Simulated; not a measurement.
# YMg3: energies, forces and stress near the listed structure

A set of self-consistent runs on YMg3 under moves of single atoms, distortions along a subgroup's directions, distortions that keep the symmetry, to map its energy surface near the listed cell.

Computed with an electronic-structure code (DFT PBEsol, scalar-relativistic, plane waves, PAW, unless a step's input says otherwise).

## Step 1: Starting point

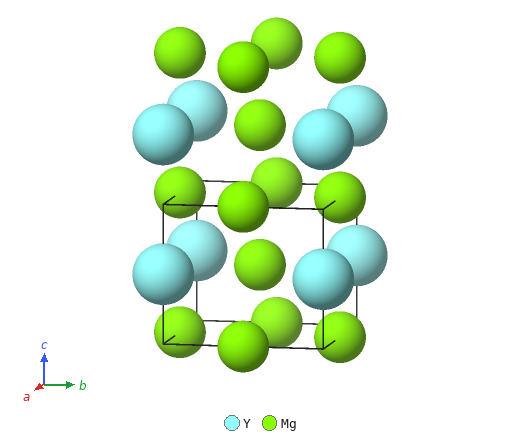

The starting structure, seen slightly off an axis (yttrium teal, magnesium green). 1×1×2 cells are drawn. Atoms on the faces are drawn again on the opposite ones.

Coordinates:

```cif
data_structure
_symmetry_space_group_name_H-M 'P 1'
_symmetry_Int_Tables_number 1
_cell_length_a 4.8867
_cell_length_b 4.8867
_cell_length_c 4.2199
_cell_angle_alpha 90.000
_cell_angle_beta 90.000
_cell_angle_gamma 90.000
_cell_volume 100.77
loop_
_atom_site_label
_atom_site_type_symbol
_atom_site_fract_x
_atom_site_fract_y
_atom_site_fract_z
_atom_site_occupancy
Y1 Y 0.00000 0.00000 0.50000 1
Mg1 Mg 0.00000 0.50000 0.00000 1
Mg2 Mg 0.50000 0.00000 0.00000 1
Mg3 Mg 0.50000 0.50000 0.50000 1
```

The structure comes from the Materials Project (structure only).

## Step 2: A distortion that keeps the symmetry

What differs from the listed cell: strain xx, yy, zz, yz, xz, xy = -3.5, -3.5, +5.5, +0.0, +0.0, +0.0 %.

input.yaml reads:

```yaml
crystal:
  lattice:
    - [4.717141948, 0.0, 0.0]
    - [0.0, 4.717141948, 0.0]
    - [0.0, 0.0, 4.4532605305]
  atoms:
    - { symbol: "Y", position: [0.0, 0.0, 0.5] }
    - { symbol: Mg, position: [0.0, 0.5, 0.0] }
    - { symbol: Mg, position: [0.5, 0.0, 0.0] }
    - { symbol: Mg, position: [0.5, 0.5, 0.5] }
basis:
  ecutwfc: 420
kpoints:
  mp_grid: { grid: [10, 10, 10] }
hamiltonian:
  xc: pbesol
scf:
  occupations: { method: gaussian, width: 0.1 }
output:
  forces: true
  stress: true
  eigenvalues: true
  populations: true
```

Log, shortened:

```text
Warning: RAYON_NUM_THREADS=1 ignored (pool sized by the plan → 1); use --threads N
[...]
Pseudopotentials: kind: paw
Pseudopotential: Y, paw, valence charge 11, recommended cutoff 420 eV (normal), Y.paw
Pseudopotential: Mg, paw, valence charge 10, recommended cutoff 420 eV (normal), Mg.paw
Functional definition: PBEsol
[...]
Crystal: 4 atoms, lattice volume = 99.091 Å³
Basis set: ecut = 420 eV, 1943 PW (Γ), exchange–correlation on 64×64×60 points (8 copies of the dense FFT grid, shifted against one another)
Bands: 25, of which v1, the nominal top of the filled ones, is band 21 counted from 1 (20 counted from 0)
Symmetry: 16 space group operations
Space group: P4/mmm (ITA 123), of the structure as read, at distance tolerance 4.6e-5 Å
k-points: 126 of 1000
[...]
SCF iter   1: F=—  HF=-9531.525438 eV  |F-HF|=—  |Δ(HF+E_count)|=         —  Δρ=3.25e-3  dr2=1.84e-2  ethr=1.77e-3  ⟨swp⟩=5.7  Hψ=13468  notcnv=0
[...]
SCF iter   6: F=-9531.519466 eV  HF=-9531.519466 eV  |F-HF|=8.40e-9  |Δ(HF+E_count)|=   2.44e-7  Δρ=5.36e-6  dr2=3.61e-8  ethr=2.44e-10  ⟨swp⟩=6.7  Hψ=12669  notcnv=0
[...]
SCF converged after 6 iterations
Free energy (F): -9531.519466 eV
[...]
E sigma→0 (E₀):  -9531.511766 eV
Entropy (-TS):   -0.015400 eV (-3.850 meV/atom)
Fermi energy:    6.741773 eV
[...]
--- Forces (eV/Å), atoms counted from 1 ---
  atom   1  Y     -0.00000000     0.00000000     0.00000000
  atom   2  Mg     0.00000000     0.00000000     0.00000000
  atom   3  Mg     0.00000000     0.00000000     0.00000000
  atom   4  Mg     0.00000000     0.00000000     0.00000000
[...]
--- Stress (GPa, compression-positive) ---
       -0.054932       0.000000       0.000000
        0.000000      -0.054932       0.000000
        0.000000       0.000000       0.057554
  P = ⅓ Tr σ = -0.0174 GPa (-0.174 kbar)
--- Band table (eV; the first three rows and the last of 126) ---
  k-point 0: bands = ["-68.4158", "-68.3469", "-68.3459", "-35.8107", "-35.3796", "-35.3497", "-35.3497", "-35.2981", "-35.2981", "-35.2895", "-35.2884", "-35.2807", "-35.2807", "-15.8512", "-15.8512", "-15.8230", "0.6405", "5.7060", "5.9928", "7.1323", "7.1323", "7.8392", "8.4764", [...]
--- Löwdin populations: 4 sites ---
  site symbol       q [e]
     0      Y     12.0920
     1     Mg      9.2020
     2     Mg      9.2020
     3     Mg      9.2148
  spilling = 0.031446 (of n_electrons = 41.000000)
```

Run time: 6.8 s. Hardware: 1 thread of an x86-64 CPU, shared host; peak memory 0.54 GiB.

Site by site:

```csv
atom,Löwdin electrons
Y1,12.09
Mg2,9.20
Mg3,9.20
Mg4,9.21
```

The Löwdin counts miss 1.29 of the 41 electrons, which the atomic orbitals do not span, so they are no charges.

## Step 3: A distortion that keeps the symmetry

Against the listed cell: strain xx, yy, zz, yz, xz, xy = +0.9, +0.9, -0.6, +0.0, +0.0, +0.0 %.

input.yaml: that of step 2 with these lines changed.

```diff
@@ -2,5 +2,5 @@
   lattice:
-    - [4.717141948, 0.0, 0.0]
-    - [0.0, 4.717141948, 0.0]
-    - [0.0, 0.0, 4.4532605305]
+    - [4.9299559993, 0.0, 0.0]
+    - [0.0, 4.9299559993, 0.0]
+    - [0.0, 0.0, 4.1939501292]
   atoms:
@@ -22,2 +22 @@
   eigenvalues: true
-  populations: true
```

Log, shortened:

```text
Warning: RAYON_NUM_THREADS=1 ignored (pool sized by the plan → 1); use --threads N
[...]
[... 4 set-up lines as earlier in the session ...]
[...]
Crystal: 4 atoms, lattice volume = 101.932 Å³
Basis set: ecut = 420 eV, 1995 PW (Γ), exchange–correlation on 72×72×60 points (8 copies of the dense FFT grid, shifted against one another)
Bands: 25, of which v1, the nominal top of the filled ones, is band 21 counted from 1 (20 counted from 0)
[... 1 set-up line as earlier in the session ...]
Space group: P4/mmm (ITA 123), of the structure as read, at distance tolerance 4.7e-5 Å
k-points: 126 of 1000
[...]
SCF iter   1: F=—  HF=-9531.484667 eV  |F-HF|=—  |Δ(HF+E_count)|=         —  Δρ=2.90e-3  dr2=1.15e-2  ethr=1.77e-3  ⟨swp⟩=5.6  Hψ=13441  notcnv=0
[...]
SCF converged after 6 iterations
Free energy (F): -9531.480633 eV
[...]
E sigma→0 (E₀):  -9531.470043 eV
Entropy (-TS):   -0.021180 eV (-5.295 meV/atom)
Fermi energy:    6.453678 eV
[...]
--- Forces (eV/Å), atoms counted from 1 ---
  atom   1  Y      0.00000000     0.00000000     0.00000000
  atom   2  Mg     0.00000000    -0.00000000     0.00000000
  atom   3  Mg     0.00000000    -0.00000000     0.00000000
  atom   4  Mg     0.00000000     0.00000000     0.00000000
[...]
--- Stress (GPa, compression-positive) ---
       -1.359845       0.000000       0.000000
        0.000000      -1.359845       0.000000
        0.000000       0.000000      -0.650184
  P = ⅓ Tr σ = -1.1233 GPa (-11.233 kbar)
--- Band table (eV; the first three rows and the last of 126) ---
  k-point 0: bands = ["-68.8307", "-68.6214", "-68.6209", "-36.1316", "-35.7984", "-35.7602", "-35.7602", "-35.5690", "-35.5682", "-35.5677", "-35.5677", "-35.5554", "-35.5554", "-16.1828", "-16.1828", "-16.0847", "0.4810", "5.1808", "5.9000", "6.4933", "6.4933", "7.9782", "8.5433", [...]
[...]
```

Wall time 5.9 s (1 thread of an x86-64 CPU, shared host); peak memory 0.56 GiB.

## Step 4: A distortion that keeps the symmetry

Against the listed cell: strain xx, yy, zz, yz, xz, xy = -1.4, -1.4, -7.4, +0.0, +0.0, +0.0 %.

input.yaml: that of step 3 with these lines changed.

```diff
@@ -2,5 +2,5 @@
   lattice:
-    - [4.9299559993, 0.0, 0.0]
-    - [0.0, 4.9299559993, 0.0]
-    - [0.0, 0.0, 4.1939501292]
+    - [4.8161945501, 0.0, 0.0]
+    - [0.0, 4.8161945501, 0.0]
+    - [0.0, 0.0, 3.9058180836]
   atoms:
@@ -22 +22,2 @@
   eigenvalues: true
+  populations: true
```

Log, shortened:

```text
Warning: RAYON_NUM_THREADS=1 ignored (pool sized by the plan → 1); use --threads N
[...]
[... 4 set-up lines as earlier in the session ...]
[...]
Crystal: 4 atoms, lattice volume = 90.598 Å³
Basis set: ecut = 420 eV, 1785 PW (Γ), exchange–correlation on 72×72×54 points (8 copies of the dense FFT grid, shifted against one another)
Bands: 25, of which v1, the nominal top of the filled ones, is band 21 counted from 1 (20 counted from 0)
[... 1 set-up line as earlier in the session ...]
Space group: P4/mmm (ITA 123), of the structure as read, at distance tolerance 4.5e-5 Å
k-points: 126 of 1000
[...]
SCF iter   1: F=—  HF=-9531.377424 eV  |F-HF|=—  |Δ(HF+E_count)|=         —  Δρ=3.31e-3  dr2=1.17e-2  ethr=1.77e-3  ⟨swp⟩=5.6  Hψ=13411  notcnv=0
[...]
Fermi energy:    7.539891 eV
[...]
--- Forces (eV/Å), atoms counted from 1 ---
  atom   1  Y      0.00000000    -0.00000000     0.00000000
  atom   2  Mg     0.00000000     0.00000000     0.00000000
  atom   3  Mg     0.00000000    -0.00000000    -0.00000000
  atom   4  Mg     0.00000000    -0.00000000    -0.00000000
[...]
--- Stress (GPa, compression-positive) ---
        4.087239       0.000000       0.000000
        0.000000       4.087239       0.000000
        0.000000       0.000000       4.706958
  P = ⅓ Tr σ = 4.2938 GPa (42.938 kbar)
--- Band table (eV; the first three rows and the last of 126) ---
  k-point 0: bands = ["-67.5734", "-67.3277", "-67.3269", "-34.6489", "-34.5454", "-34.5029", "-34.5029", "-34.2787", "-34.2776", "-34.2720", "-34.2720", "-34.2645", "-34.2645", "-14.7626", "-14.7626", "-14.5971", "1.1878", "6.0158", "6.9104", "7.4723", "7.4723", "9.0050", "9.8836", [...]
--- Löwdin populations: 4 sites ---
  site symbol       q [e]
     0      Y     12.2338
     1     Mg      9.1646
     2     Mg      9.1646
     3     Mg      9.1959
  spilling = 0.030273 (of n_electrons = 41.000000)
```

It took 7 s on 1 thread of an x86-64 CPU, shared host; peak memory 0.53 GiB.

Site by site:

```
atom  Löwdin electrons
  Y1             12.23
 Mg2              9.16
 Mg3              9.16
 Mg4              9.20
```

The Löwdin counts miss 1.24 of the 41 electrons, which the atomic orbitals do not span, so they are no charges.

## Step 5: A distortion that keeps the symmetry

The change: strain xx, yy, zz, yz, xz, xy = -4.9, -4.9, +4.1, +0.0, +0.0, +0.0 %.

input.yaml: that of step 4 with these lines changed.

```diff
@@ -2,5 +2,5 @@
   lattice:
-    - [4.8161945501, 0.0, 0.0]
-    - [0.0, 4.8161945501, 0.0]
-    - [0.0, 0.0, 3.9058180836]
+    - [4.6484843723, 0.0, 0.0]
+    - [0.0, 4.6484843723, 0.0]
+    - [0.0, 0.0, 4.3939714965]
   atoms:
@@ -22,2 +22 @@
   eigenvalues: true
-  populations: true
```

Log, shortened:

```text
Warning: RAYON_NUM_THREADS=1 ignored (pool sized by the plan → 1); use --threads N
[...]
[... 4 set-up lines as earlier in the session ...]
[...]
Crystal: 4 atoms, lattice volume = 94.947 Å³
Basis set: ecut = 420 eV, 1887 PW (Γ), exchange–correlation on 64×64×60 points (8 copies of the dense FFT grid, shifted against one another)
Bands: 25, of which v1, the nominal top of the filled ones, is band 21 counted from 1 (20 counted from 0)
[... 2 set-up lines as earlier in the session ...]
k-points: 126 of 1000
[...]
SCF iter   1: F=—  HF=-9531.502108 eV  |F-HF|=—  |Δ(HF+E_count)|=         —  Δρ=3.31e-3  dr2=1.80e-2  ethr=1.77e-3  ⟨swp⟩=5.7  Hψ=13426  notcnv=0
[...]
SCF converged after 6 iterations
Free energy (F): -9531.495754 eV
[...]
E sigma→0 (E₀):  -9531.488136 eV
Entropy (-TS):   -0.015235 eV (-3.809 meV/atom)
Fermi energy:    7.123686 eV
[...]
--- Forces (eV/Å), atoms counted from 1 ---
  atom   1  Y     -0.00000000     0.00000000     0.00000000
  atom   2  Mg     0.00000000    -0.00000000     0.00000000
  atom   3  Mg     0.00000000    -0.00000000     0.00000000
  atom   4  Mg     0.00000000     0.00000000     0.00000000
[...]
--- Stress (GPa, compression-positive) ---
        1.904172       0.000000       0.000000
        0.000000       1.904172       0.000000
        0.000000       0.000000       1.946912
  P = ⅓ Tr σ = 1.9184 GPa (19.184 kbar)
--- Band table (eV; the first three rows and the last of 126) ---
  k-point 0: bands = ["-67.9438", "-67.8800", "-67.8787", "-35.2852", "-34.9084", "-34.8788", "-34.8788", "-34.8308", "-34.8308", "-34.8235", "-34.8224", "-34.8141", "-34.8141", "-15.3421", "-15.3421", "-15.3131", "0.8938", "6.0588", "6.3385", "7.5638", "7.5638", "8.2775", "8.9072", [...]
[...]
```

Wall time 5.3 s (1 thread of an x86-64 CPU, shared host); peak memory 0.54 GiB.

## Step 6: One atom moved

What differs from the listed cell: atom 3 (Mg) moved by 0.23 Å.

input.yaml reads:

```yaml
crystal:
  lattice:
    - [4.88666019, 0.0, 0.0]
    - [0.0, 4.88666019, 0.0]
    - [0.0, 0.0, 4.21986007]
  atoms:
    - { symbol: "Y", position: [0.0, 0.0, 0.5] }
    - { symbol: Mg, position: [0.0, 0.5, 0.0] }
    - { symbol: Mg, position: [0.5460437172, 0.0, 0.0] }
    - { symbol: Mg, position: [0.5, 0.5, 0.5] }
basis:
  ecutwfc: 420
kpoints:
  mp_grid: { grid: [8, 8, 10] }
hamiltonian:
  xc: pbesol
scf:
  occupations: { method: gaussian, width: 0.1 }
output:
  forces: true
  stress: true
  eigenvalues: true
```

Log, shortened:

```text
Warning: RAYON_NUM_THREADS=1 ignored (pool sized by the plan → 1); use --threads N
[...]
[... 4 set-up lines as earlier in the session ...]
[...]
Crystal: 4 atoms, lattice volume = 100.768 Å³
Basis set: ecut = 420 eV, 1995 PW (Γ), exchange–correlation on 72×72×60 points (8 copies of the dense FFT grid, shifted against one another)
Bands: 25, of which v1, the nominal top of the filled ones, is band 21 counted from 1 (20 counted from 0)
Symmetry: 4 space group operations
Space group: Pmm2 (ITA 25), of the structure as read, at distance tolerance 4.7e-5 Å
k-points: 150 of 640 (time reversal used)
[...]
SCF converged after 6 iterations
Free energy (F): -9531.405357 eV
[...]
E sigma→0 (E₀):  -9531.395066 eV
Entropy (-TS):   -0.020582 eV (-5.146 meV/atom)
Fermi energy:    6.558544 eV
[...]
--- Forces (eV/Å), atoms counted from 1 ---
  atom   1  Y      0.71108824     0.00000000     0.00000000
  atom   2  Mg     0.03934571     0.00000000     0.00000000
  atom   3  Mg    -0.77096051     0.00000000     0.00000000
  atom   4  Mg     0.02053129     0.00000000     0.00000000
[...]
--- Stress (GPa, compression-positive) ---
       -0.591470       0.000000       0.000000
        0.000000      -0.797264       0.000000
        0.000000       0.000000       0.248294
  P = ⅓ Tr σ = -0.3801 GPa (-3.801 kbar)
--- Band table (eV; the first three rows and the last of 150) ---
  k-point 0: bands = ["-68.6930", "-68.5098", "-68.5026", "-35.9840", "-35.6613", "-35.6228", "-35.6223", "-35.4600", "-35.4536", "-35.4525", "-35.4491", "-35.4442", "-35.4360", "-16.0441", "-16.0330", "-15.9559", "0.5452", "5.3258", "5.9211", "6.6380", "6.6872", "8.1302", "8.4075", [...]
[...]
```

It took 12 s on 1 thread of an x86-64 CPU, shared host; peak memory 0.59 GiB.

## Step 7: A distortion of lower symmetry

Against the listed cell: strain xx, yy, zz, yz, xz, xy = +5.0, +3.8, +3.2, +0.0, +0.0, +0.0 %; atoms moved by 0.10 Å root mean square, at most 0.17 Å.

input.yaml reads:

```yaml
crystal:
  lattice:
    - [5.1320682647, -0.0024433301, 0.0]
    - [-0.0024433301, 5.0729396764, 0.0]
    - [0.0, 0.0, 4.3562881461]
  atoms:
    - { symbol: "Y", position: [0.0, 0.0, 0.4602395681] }
    - { symbol: Mg, position: [0.0, 0.5, 0.0194169778] }
    - { symbol: Mg, position: [0.5, 0.0, 0.0165529875] }
    - { symbol: Mg, position: [0.5, 0.5, 0.5037904667] }
basis:
  ecutwfc: 420
kpoints:
  mp_grid: { grid: [8, 8, 8] }
hamiltonian:
  xc: pbesol
scf:
  occupations: { method: gaussian, width: 0.1 }
output:
  forces: true
  stress: true
  eigenvalues: true
```

Log, shortened:

```text
Warning: RAYON_NUM_THREADS=1 ignored (pool sized by the plan → 1); use --threads N
[...]
[... 4 set-up lines as earlier in the session ...]
[...]
Crystal: 4 atoms, lattice volume = 113.415 Å³
Basis set: ecut = 420 eV, 2211 PW (Γ), exchange–correlation on 72×72×60 points (8 copies of the dense FFT grid, shifted against one another)
Bands: 25, of which v1, the nominal top of the filled ones, is band 21 counted from 1 (20 counted from 0)
Symmetry: 2 space group operations
Space group: P2 (ITA 3), of the structure as read, at distance tolerance 4.8e-5 Å
k-points: 170 of 512 (time reversal used)
[...]
SCF converged after 6 iterations
Free energy (F): -9531.155082 eV
[...]
E sigma→0 (E₀):  -9531.145256 eV
Entropy (-TS):   -0.019652 eV (-4.913 meV/atom)
Fermi energy:    5.575715 eV
[...]
--- Forces (eV/Å), atoms counted from 1 ---
  atom   1  Y      0.00000000     0.00000000     1.01550406
  atom   2  Mg     0.00000000     0.00000000    -0.51341018
  atom   3  Mg     0.00000000     0.00000000    -0.44681946
  atom   4  Mg     0.00000000     0.00000000    -0.05528441
[...]
--- Stress (GPa, compression-positive) ---
       -4.153434       0.015977       0.000000
        0.015977      -3.886846       0.000000
        0.000000       0.000000      -3.921137
  P = ⅓ Tr σ = -3.9871 GPa (-39.871 kbar)
--- Band table (eV; the first three rows and the last of 170) ---
  k-point 0: bands = ["-69.9491", "-69.7274", "-69.7121", "-37.3491", "-36.9149", "-36.8789", "-36.8764", "-36.6757", "-36.6709", "-36.6613", "-36.6560", "-36.6558", "-36.6490", "-17.3657", "-17.3638", "-17.2881", "-0.0762", "4.3604", "5.0780", "5.5147", "5.6181", "7.0054", "7.3426", [...]
[...]
```

Wall time 15 s (1 thread of an x86-64 CPU, shared host); peak memory 0.65 GiB.

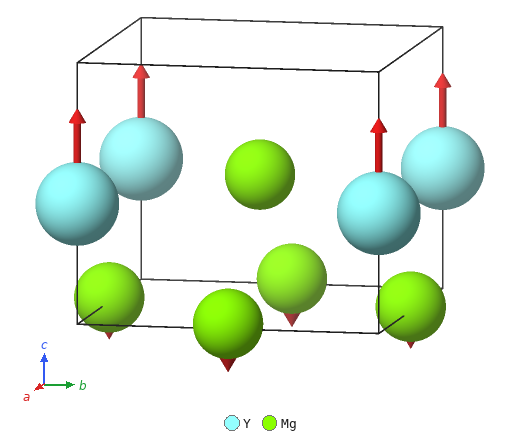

The distorted cell with the forces as red arrows; the longest stands for 1.02 eV/Å.

## Step 8: Strain and moves within the space group

Against the listed cell: strain xx, yy, zz, yz, xz, xy = +5.2, +5.2, -3.8, +0.0, +0.0, +0.0 %.

input.yaml reads:

```yaml
crystal:
  lattice:
    - [5.1403755871, 0.0, 0.0]
    - [0.0, 5.1403755871, 0.0]
    - [0.0, 0.0, 4.0591677985]
  atoms:
    - { symbol: "Y", position: [0.0, 0.0, 0.5] }
    - { symbol: Mg, position: [0.0, 0.5, 0.0] }
    - { symbol: Mg, position: [0.5, 0.0, 0.0] }
    - { symbol: Mg, position: [0.5, 0.5, 0.5] }
basis:
  ecutwfc: 420
kpoints:
  mp_grid: { grid: [10, 10, 10] }
hamiltonian:
  xc: pbesol
scf:
  occupations: { method: gaussian, width: 0.1 }
output:
  forces: true
  stress: true
  eigenvalues: true
```

Log, shortened:

```text
Warning: RAYON_NUM_THREADS=1 ignored (pool sized by the plan → 1); use --threads N
[...]
[... 4 set-up lines as earlier in the session ...]
[...]
Crystal: 4 atoms, lattice volume = 107.257 Å³
Basis set: ecut = 420 eV, 2069 PW (Γ), exchange–correlation on 72×72×60 points (8 copies of the dense FFT grid, shifted against one another)
Bands: 25, of which v1, the nominal top of the filled ones, is band 21 counted from 1 (20 counted from 0)
[... 1 set-up line as earlier in the session ...]
Space group: P4/mmm (ITA 123), of the structure as read, at distance tolerance 4.8e-5 Å
k-points: 126 of 1000
[...]
SCF iter   1: F=—  HF=-9531.396969 eV  |F-HF|=—  |Δ(HF+E_count)|=         —  Δρ=2.61e-3  dr2=5.86e-3  ethr=1.77e-3  ⟨swp⟩=5.7  Hψ=13301  notcnv=0
[...]
SCF converged after 6 iterations
Free energy (F): -9531.394705 eV
[...]
E sigma→0 (E₀):  -9531.387083 eV
Entropy (-TS):   -0.015244 eV (-3.811 meV/atom)
Fermi energy:    6.047549 eV
[...]
--- Forces (eV/Å), atoms counted from 1 ---
  atom   1  Y      0.00000000     0.00000000     0.00000000
  atom   2  Mg     0.00000000     0.00000000     0.00000000
  atom   3  Mg     0.00000000    -0.00000000     0.00000000
  atom   4  Mg    -0.00000000    -0.00000000     0.00000000
[...]
--- Stress (GPa, compression-positive) ---
       -3.042794       0.000000       0.000000
        0.000000      -3.042794       0.000000
        0.000000       0.000000      -2.333405
  P = ⅓ Tr σ = -2.8063 GPa (-28.063 kbar)
--- Band table (eV; the first three rows and the last of 126) ---
  k-point 0: bands = ["-69.4676", "-69.1375", "-69.1373", "-36.6970", "-36.4354", "-36.3953", "-36.3953", "-36.0851", "-36.0846", "-36.0832", "-36.0832", "-36.0702", "-36.0702", "-16.7437", "-16.7437", "-16.5973", "0.2054", "4.5726", "5.5096", "5.8050", "5.8050", "7.3717", "8.0558", [...]
[...]
```

Run time: 6.6 s. Hardware: 1 thread of an x86-64 CPU, shared host; peak memory 0.57 GiB.

## Step 9: All points side by side

| step | case | energy (meV/atom) | pressure (GPa) | largest force (eV/Å) | gap on the mesh (eV) |
| --- | --- | --- | --- | --- | --- |
| 2 | a distortion that keeps the symmetry | +0.0 | 0.0 | 0.00 | 0.00 |
| 3 | a distortion that keeps the symmetry | +10.4 | -1.1 | 0.00 | 0.00 |
| 4 | a distortion that keeps the symmetry | +36.6 | 4.3 | 0.00 | 0.00 |
| 5 | a distortion that keeps the symmetry | +5.9 | 1.9 | 0.00 | 0.00 |
| 6 | one atom moved | +29.2* | -0.4 | 0.77 | 0.00 |
| 7 | a distortion of lower symmetry | +91.6* | -4.0 | 1.02 | 0.00 |
| 8 | strain and moves within the space group | +31.2 | -2.8 | 0.00 | 0.00 |

Energies are counted from step 2, with the smearing taken to zero; a star marks another k mesh, which blurs the difference by a few meV. A gap of 0.00 means a metal on the mesh.

What this shows: Among the distorted cells of the listed formula and level the largest force, 1.02 eV/Å, acts on Y1 in step 7. In these cells pressure follows the volume: 4.3 GPa in the smallest cell, -4.0 GPa in the largest. The distorted cells of the listed formula and level are metallic on the mesh.
